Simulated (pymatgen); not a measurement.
# X-ray and neutron powder patterns of SrMg₂Sb₂

SrMg₂Sb₂ in the trigonal space group P3̄m1, a = 4.700 Å and c = 7.830 Å. The two patterns below are simulations from the same structure, for Ag Kα radiation (0.5609 Å) and neutrons of 2.0775 Å (without magnetic scattering). The axis d doesn’t depend on the wavelength, so lines of the same planes stand at the same place.

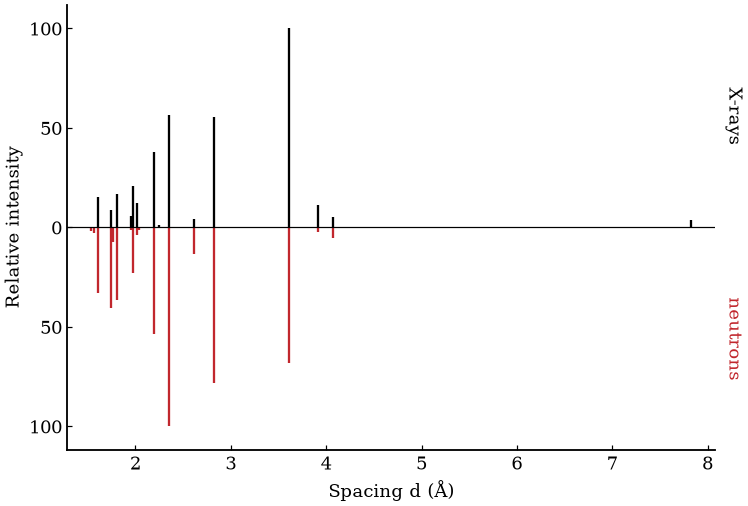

In the range that both cover, (011) (d = 3.611 Å) is the strongest line with X-rays and (110) (d = 2.350 Å) with neutrons. (110) goes from 56 % with X-rays to 100 % with neutrons. (011) goes from 100 % with X-rays to 68 % with neutrons. X-rays scatter from electrons, so Sb with 51 of them outweighs Mg with 12, and the atoms' scattering falls off towards small d. Neutrons scatter from nuclei, without such a fall-off, and with scattering lengths that have nothing to do with the number of electrons: 5.6 fm for Sb, 7.0 fm for Sr and 5.4 fm for Mg. Both patterns are scaled to their strongest line in the range shown; lines under about 1 % are missing.

Measured cost of the runs behind these results (pymatgen, SrMg2Sb2), all on 1 thread of Arm Neoverse N1, shared host:

| run | wall time |
| --- | --- |
| X-ray powder pattern | 1.9 s |
| neutron powder pattern | 1.9 s |
